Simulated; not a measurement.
Single-point calculation, with input and output: MnCuAs

- system: MnCuAs (P4/nmm, 6 atoms in the cell)
- method: DFT PBE, scalar-relativistic, plane waves, PAW, spin-polarised

The structure derives from a Materials Project entry. Figures and captions count atoms from 1; the log counts them from 0 in places.

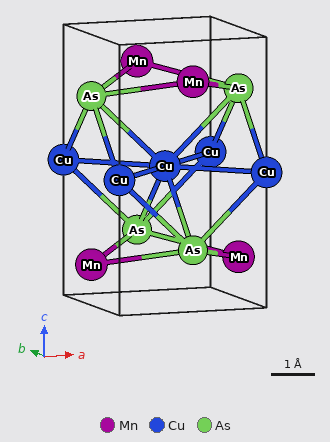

**Figure 1.** The structure (ball-and-stick view of the cell of the calculation, seen slightly off an axis). Near neighbours in the crystal (not all of them lie inside the picture): Mn has 5 As at 2.42 to 2.65 Å; Cu has 4 As at 2.54 Å and 4 Cu at 2.61 Å; As has 4 Cu at 2.54 Å and 5 Mn at 2.42 to 2.65 Å.

The input:
```yaml
crystal:
  lattice:
    - [3.6840904698, 0.0, 0.0]
    - [0.0, 3.6840904698, 0.0]
    - [0.0, 0.0, 6.4020069399]
  atoms:
    - { symbol: Mn, position: [0.0, 0.5, 0.1505141311], spin: 3.61 }
    - { symbol: Mn, position: [0.5, 0.0, 0.849485795], spin: -3.61 }
    - { symbol: Cu, position: [0.0, 0.0, 0.5000001051] }
    - { symbol: Cu, position: [0.5, 0.5, 0.5000001051] }
    - { symbol: As, position: [0.0, 0.5, 0.7729125093] }
    - { symbol: As, position: [0.5, 0.0, 0.2270873545] }
basis:
  ecutwfc: 420
  ecutrho_ratio: 4
kpoints:
  mp_grid: { grid: [10, 10, 6] }
hamiltonian:
  xc: pbe
scf:
  occupations: { method: fermi_dirac, width: 0.05 }
  lower_state_search: "off"
output:
  forces: true
  stress: true
  eigenvalues: true
  populations: true
  eigenstates:
    nscf_kmesh: { grid: [14, 14, 8] }
    top_band: c60
    magnetocrystalline_anisotropy: {}
magnetization:
  spin_polarized: true
checkpoint:
  read: start.run
  write: ck
  compress: false
  write_wavefunctions: false
  write_every: 100000
```

Hardware: 4 threads of Intel Xeon @ 2.90GHz (Ice Lake), 192 GiB of memory available, shared host.

Command:
```bash
dft run input.yaml --threads 4 --pin off --max-ram 10240MiB --backend cpu --events-out ev --progress --plain --runs-dir out
```

Log:
```
Warning: checkpoint.read: spin seed differs: saved 1db7c6d1685e…, current 1f692d39c1c0…; the loaded state replaces the seed-built initial guess (but the starting_ns of a DFT+U solve that opens without the state's occupation matrices), so the run may converge into the producing seed's basin, or, where the symmetry group that follows from this deck's starting moments and starting_ns does not hold the saved magnetisation, lose that magnetisation at its first build. Where atoms have moved since the state was saved, this difference can also decide whether moments are moved with them. A self-consistent run of this deck without the state starts from its starting moments and, under a DFT+U term, its starting_ns
Engine: dft, x86_64-unknown-linux-gnu
Pseudopotentials: kind: paw
Pseudopotential: Mn, paw, valence charge 15, recommended cutoff 420 eV (normal), Mn.paw
Pseudopotential: Cu, paw, valence charge 19, recommended cutoff 420 eV (normal), Cu.paw
Pseudopotential: As, paw, valence charge 15, recommended cutoff 420 eV (normal), As.paw
Functional definition: PBE
  parameter kappa = 0.804
  parameter beta = 0.06672455060314922
  exchange = pbe_x(kappa = kappa, mu = beta*pi^2/3)
  correlation = pbe_c(beta = beta)
Crystal: 6 atoms, lattice volume = 86.891 Å³
Basis set: ecut = 420 eV, 1701 PW (Γ), exchange–correlation on 50×50×90 points (8 copies of the dense FFT grid, shifted against one another)
Bands: 64, of which v1, the nominal top of the filled ones, is band 49 counted from 1 (48 counted from 0)
Symmetry: 8 space group operations
Space group: P4mm (ITA 99), of the structure as read, at distance tolerance 4.4e-5 Å
Magnetic group: BNS 129.413 (UNI 1073), of the structure as read, at distance tolerance 4.4e-5 Å
k-points: 84 of 600 (time reversal used)
Non-local potential: Mn, projectors of the file, l = 0: 3, l = 1: 2, l = 2: 3, l = 3: 1
Non-local potential: Cu, projectors of the file, l = 0: 3, l = 1: 2, l = 2: 3, l = 3: 1
Non-local potential: As, projectors of the file, l = 0: 2, l = 1: 2, l = 2: 3, l = 3: 1
PAW form: soft (Blöchl's): semilocal exchange-correlation on the pseudo side does not see the compensation charge
PAW one-centre angular grid: Mn, 590 points (default); XC on 64 Gauss nodes
PAW one-centre angular grid: Cu, 590 points (default); XC on 64 Gauss nodes
PAW one-centre angular grid: As, 590 points (default); XC on 64 Gauss nodes
Initial density: read from a saved state, or passed on in memory by an earlier SCF of this step, an earlier step, the calling program or the single point that the run made first
Stability of the state it starts from, as read at its close in the collinear treatment: not read negative (Ritz values of 1 − χ₀K, real part plus size of imaginary part, from 1.0 to 1.4, by its mixing steps under the symmetry group of the SCF that read it); its run was given moments
Starting moments: Σ|m| = 7.22 μB on 2 of 6 sites; this step starts from the density that it was given
Initial wavefunctions: pseudopotential atomic-orbital guess
Functional: x = pbe(κ = 0.804, μ = 0.2195149727645171), c = pbe(β = 0.06672455060314922)
iter 1 solved again at ethr=3.48e-8 eV; its pass at ethr=3.10e-3 eV (dr2=3.41e-5 eV) is discarded
SCF iter   1: F=—  HF=-30760.653414 eV  |F-HF|=—  |Δ(HF+E_count)|=         —  Δρ=2.01e-4 (↑2.01e-4 ↓2.01e-4)  dr2=1.10e-5  dr2_m=2.85e-5  M=0.000 μB ∫|m|=7.443 μB  β_m=0.30  ethr=3.48e-8  ⟨swp⟩=3.0  Hψ=65825  notcnv=0
preconditioner: auto → Kerker (q_TF=auto, 2.784 Å⁻¹)  [metal: Δε(μ)=0.014 eV  Ē_g=8.736 eV  σ=0.050 eV  W_gap=0.07  n_scr=36 (ndim 8)  ℏωp=27.0 eV  f_vac=0.000  D(μ)=1.72/eV (n_scr^D=6)]
spin=Collinear: Kerker preconditioning applied to the charge; magnetization (m = ρ↑ − ρ↓) channel mixes plain (no charge-response kernel on spin).
SCF iter   2: F=—  HF=-30760.653417 eV  |F-HF|=—  |Δ(HF+E_count)|=   3.78e-6  Δρ=1.56e-4 (↑1.56e-4 ↓1.56e-4)  dr2=3.04e-6  dr2_m=1.78e-5  M=0.000 μB ∫|m|=7.443 μB  β_m=0.65  ethr=1.13e-8  ⟨swp⟩=1.7  Hψ=11001  notcnv=0
SCF iter   3: F=—  HF=-30760.653431 eV  |F-HF|=—  |Δ(HF+E_count)|=   1.39e-5  Δρ=1.44e-4 (↑1.44e-4 ↓1.44e-4)  dr2=6.18e-5  dr2_m=1.57e-6  M=0.000 μB ∫|m|=7.440 μB  β_m=0.25  ethr=3.10e-9  ⟨swp⟩=2.0  Hψ=19130  notcnv=0  recentre
SCF iter   4: F=—  HF=-30760.653422 eV  |F-HF|=—  |Δ(HF+E_count)|=   8.84e-6  Δρ=7.82e-5 (↑7.82e-5 ↓7.82e-5)  dr2=1.13e-6  dr2_m=4.42e-6  M=0.000 μB ∫|m|=7.441 μB  β_m=0.42  ethr=3.10e-9  ⟨swp⟩=2.0  Hψ=19130  notcnv=0
SCF iter   5: F=—  HF=-30760.653424 eV  |F-HF|=—  |Δ(HF+E_count)|=   1.46e-6  Δρ=1.12e-5 (↑1.12e-5 ↓1.11e-5)  dr2=1.71e-7  dr2_m=6.16e-8  M=0.000 μB ∫|m|=7.440 μB  β_m=0.59  ethr=1.16e-9  ⟨swp⟩=2.0  Hψ=18680  notcnv=0
SCF iter   6: F=-30760.653424 eV  HF=-30760.653424 eV  |F-HF|=1.10e-8  |Δ(HF+E_count)|=   8.91e-9  Δρ=2.24e-6 (↑2.24e-6 ↓2.23e-6)  dr2=1.82e-8  dr2_m=3.99e-10  M=-0.000 μB ∫|m|=7.440 μB  ethr=1.02e-10  ⟨swp⟩=4.6  Hψ=36640  notcnv=0
SCF 1 converged in 6 iterations: F = -30760.653424 eV  dr2 = 1.82e-8
  greatest PAW one-centre occupation: 1.002 electrons in one spin orbital (limit 2), on the Mn atom at site 1 (counted from 0), in its partial waves of l = 1
NSCF: frozen V_eff on 180 k-points
Magnetocrystalline anisotropy: 0 of 180 k-points coupled
Magnetocrystalline anisotropy: 64 of 180 k-points coupled
Magnetocrystalline anisotropy: 128 of 180 k-points coupled
Magnetocrystalline anisotropy: 180 of 180 k-points coupled
SCF converged after 6 iterations
Magnetization: -0.0000 μB (49.0000 up, 49.0000 down)
Absolute magnetization: 7.4997 μB (∫|ρ↑−ρ↓|, with the PAW one-centre terms)
Spin contamination: 3.6432 ħ² per cell (⟨S²⟩ above its minimum at these occupations)
Per-site moments (μB) at R_I (Å): [(3.2738324435116506, 0.9971808838534518), (-3.2738331859000596, 0.997180719329876), (-3.2195016544561495e-8, 1.047278395778134), (-3.2195015535501085e-8, 1.047278395778134), (0.0037161098699826016, 0.9971808838534518), (-0.0037157602679269443, 0.997180719329876)]
Free energy (F): -30760.653424 eV
Harris-Foulkes:  -30760.653424 eV  (|F-HF|=1.10e-8)
Internal energy: -30760.638939 eV  (E = F + TS)
E sigma→0 (E₀):  -30760.646182 eV
Entropy (-TS):   -0.014485 eV (-2.414 meV/atom)
Fermi energy:    15.692129 eV
--- Per-component energies (eV) ---
  E_band       = -1580.082256
  E_kinetic    = 1416.413419
  E_local      = -16061.901026  (includes V_loc(G=0)·N_el)
  E_nonlocal   = -56.021431
  E_hartree    = 7433.559228
  E_xc         = -563.143636
  E_vxc        = -678.580084  (∫ρ·V_xc dr)
  E_paw        = -9614.233986  (= ΣΔE_a)
  E_vpaw       = -1067.111132  (= ΣTr[D̂ρ^β])
  E_aug_tail   = 0.000486  (compensation charges beyond the density's cutoff)
  E_ewald      = -13315.311993
  E_smearing   = -0.014485  (= −TS)
  E_closure    = 0.000000  (closes the sum)
  Σ components = -30760.653424   (vs F -30760.653424, Δ=0.00e0)
--- Forces (eV/Å), atoms counted from 1 ---
  atom   1  Mn     0.00000000     0.00000000     0.00609088
  atom   2  Mn     0.00000000     0.00000000    -0.00609043
  atom   3  Cu     0.00000000     0.00000000    -0.00000681
  atom   4  Cu     0.00000000     0.00000000    -0.00000681
  atom   5  As     0.00000000     0.00000000     0.00005299
  atom   6  As    -0.00000000     0.00000000    -0.00003861
  max |Σ_I F_I| component: 1.22e-6 eV/Å
--- Stress (GPa, compression-positive) ---
       -0.091440       0.000000       0.000000
        0.000000      -0.091440       0.000000
        0.000000       0.000000       0.081355
  P = ⅓ Tr σ = -0.0338 GPa (-0.338 kbar)
--- Band table (eV; the first three rows and the last of 168) ---
  k-point 0 ↑: bands = ["-97.6324", "-97.6255", "-65.5470", "-61.8855", "-55.0288", "-55.0288", "-55.0220", "-55.0139", "-54.9853", "-54.9853", "-34.3541", "-34.3541", "-34.2320", "-30.7713", "-30.6986", "-30.6986", "-20.4721", "-20.4624", "-20.4611", "-20.4597", "-20.4597", "-20.4573", "-20.4526", "-20.4523", "-20.4523", "-20.4468", "1.9805", "3.4453", "8.1249", "10.5310", "10.8797", "10.8797", "11.1820", "11.6807", "11.7391", "11.9987", "12.2729", "12.2729", "12.8341", "12.9321", "12.9942", "12.9942", "13.0834", "13.3608", "13.4943", "13.4943", "14.4102", "15.0953", "15.3669", "15.3669", "16.0155", "16.5475", "17.2589", "17.2589", "18.1407", "18.2977", "20.5287", "20.8747", "20.8747", "21.7616", "22.4199", "23.7600", "24.5589", "25.7898"]
  k-point 1 ↑: bands = ["-97.6324", "-97.6255", "-65.5470", "-61.8855", "-55.0288", "-55.0288", "-55.0220", "-55.0139", "-54.9853", "-54.9853", "-34.3541", "-34.3541", "-34.2320", "-30.7713", "-30.6987", "-30.6987", "-20.4721", "-20.4624", "-20.4611", "-20.4597", "-20.4597", "-20.4573", "-20.4526", "-20.4523", "-20.4523", "-20.4469", "2.0558", "3.3114", "8.2814", "10.3977", "10.8940", "10.8940", "11.1828", "11.7138", "11.7963", "11.9901", "12.2755", "12.2755", "12.7788", "12.8382", "12.8382", "12.9321", "13.0817", "13.3608", "13.6743", "13.6743", "14.3351", "15.1126", "15.3199", "15.3199", "16.0166", "16.7516", "17.2486", "17.2486", "18.1127", "18.4259", "20.5075", "20.9788", "20.9788", "21.3980", "21.7534", "24.4862", "24.7893", "25.8925"]
  k-point 2 ↑: bands = ["-97.6324", "-97.6255", "-65.5470", "-61.8855", "-55.0288", "-55.0288", "-55.0219", "-55.0139", "-54.9853", "-54.9853", "-34.3541", "-34.3541", "-34.2320", "-30.7713", "-30.6986", "-30.6986", "-20.4720", "-20.4624", "-20.4611", "-20.4597", "-20.4597", "-20.4572", "-20.4526", "-20.4523", "-20.4523", "-20.4469", "2.2727", "2.9849", "8.6599", "10.0370", "10.9245", "10.9245", "11.1842", "11.7909", "11.9036", "12.0342", "12.2741", "12.2741", "12.6484", "12.6484", "12.6591", "12.9322", "13.0783", "13.3608", "13.9205", "13.9205", "14.1876", "15.1456", "15.2309", "15.2309", "16.0187", "17.1233", "17.2147", "17.2147", "18.0733", "18.6924", "20.4360", "20.4675", "21.2349", "21.2349", "21.7395", "23.7815", "25.1895", "25.1895"]
  k-point 83 ↓: bands = ["-97.6289", "-97.6289", "-65.5466", "-61.8851", "-55.0387", "-55.0253", "-55.0179", "-55.0179", "-54.9896", "-54.9760", "-34.3583", "-34.3583", "-34.2313", "-30.7704", "-30.7039", "-30.7039", "-20.4701", "-20.4638", "-20.4606", "-20.4606", "-20.4554", "-20.4550", "-20.4540", "-20.4531", "-20.4531", "-20.4409", "4.1536", "4.1799", "9.2350", "9.2350", "10.3971", "10.3971", "10.7660", "10.8771", "11.4194", "11.5438", "11.5438", "11.6528", "12.3812", "12.3812", "12.5689", "12.6570", "12.8104", "12.8104", "13.4289", "13.7355", "13.7355", "13.8728", "14.1571", "16.5461", "16.5461", "16.6326", "16.9535", "17.0928", "18.3122", "18.6095", "19.3473", "19.3473", "19.6933", "20.5034", "21.6572", "21.6572", "28.7313", "28.7313"]
--- Löwdin populations: 6 sites ---
  site symbol       q [e]    m [muB]
     0     Mn     14.3486     3.5735
     1     Mn     14.3486    -3.5735
     2     Cu     18.4772    -0.0000
     3     Cu     18.4772    -0.0000
     4     As     15.8037     0.0089
     5     As     15.8037    -0.0089
  spilling = 0.007561 (of n_electrons = 98.000000)
```

File populations.tsv:
```
# site	symbol	l	j	q_up	q_dn
# orbitals = lowdin
# n_electrons = 98.000000
# spilling = 0.007561
0	Mn	0_3S	-	0.999393	0.999516
0	Mn	0_4S	-	0.289203	0.229575
0	Mn	1_3P	-	2.998371	2.997744
0	Mn	2_3D	-	4.674077	1.160742
1	Mn	0_3S	-	0.999516	0.999393
1	Mn	0_4S	-	0.229575	0.289203
1	Mn	1_3P	-	2.997744	2.998371
1	Mn	2_3D	-	1.160737	4.674075
2	Cu	0_3S	-	0.997837	0.997837
2	Cu	0_4S	-	0.362979	0.362979
2	Cu	1_3P	-	2.999332	2.999332
2	Cu	2_3D	-	4.878462	4.878462
3	Cu	0_3S	-	0.997837	0.997837
3	Cu	0_4S	-	0.362979	0.362979
3	Cu	1_3P	-	2.999332	2.999332
3	Cu	2_3D	-	4.878462	4.878462
4	As	0_4S	-	0.845087	0.861660
4	As	1_4P	-	2.061873	2.036345
4	As	2_3D	-	4.999312	4.999392
5	As	0_4S	-	0.861660	0.845087
5	As	1_4P	-	2.036345	2.061872
5	As	2_3D	-	4.999392	4.999312
```

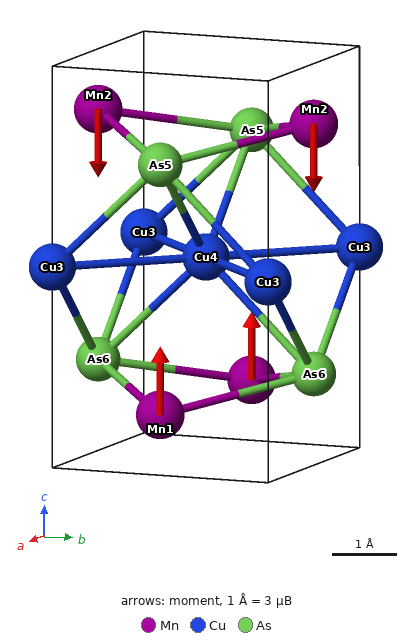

**Figure 2.** Magnetic moments of the sites as red arrows (ball-and-stick view of the cell of the calculation, seen slightly off an axis; atoms are numbered from 1 in the order of the input); small moments hardly show. The run is collinear, so the axis drawn is arbitrary. Site moments: Mn2 (−3.27 μB); Mn1 (3.27 μB). They are counted near the atoms and needn't add up to the moment of the cell.

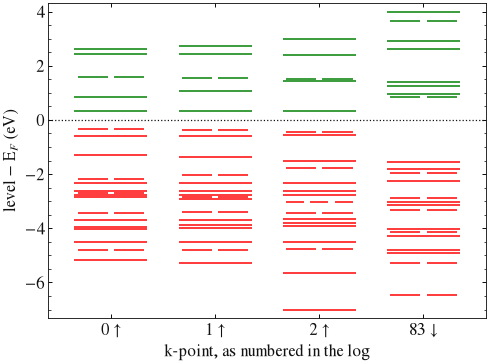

**Figure 3.** Kohn–Sham levels near the Fermi level (dotted) at the few k-points that the log prints; levels within 0.02 eV of each other stand side by side. The system is metallic on the full mesh.

Summary:

```json
{"quantity": "outcome", "value": "converged"}
{"quantity": "space group (tolerance 0.01 Å)", "value": "P4/nmm (129)"}
{"quantity": "electrons treated", "value": "98"}
{"quantity": "free energy", "value": "−30760.6534 eV"}
{"quantity": "Fermi energy", "value": "15.692 eV"}
{"quantity": "gap on the k-point mesh", "value": "none (metallic)"}
{"quantity": "net moment of the cell", "value": "0.00 μB"}
{"quantity": "integrated absolute moment", "value": "7.50 μB"}
{"quantity": "pressure", "value": "−0.03 GPa"}
{"quantity": "largest force (length of the vector)", "value": "0.006 eV/Å"}
{"quantity": "wall time", "value": "3.2 min (CPU time 12 min)"}
{"quantity": "peak memory", "value": "2.1 GiB"}
```
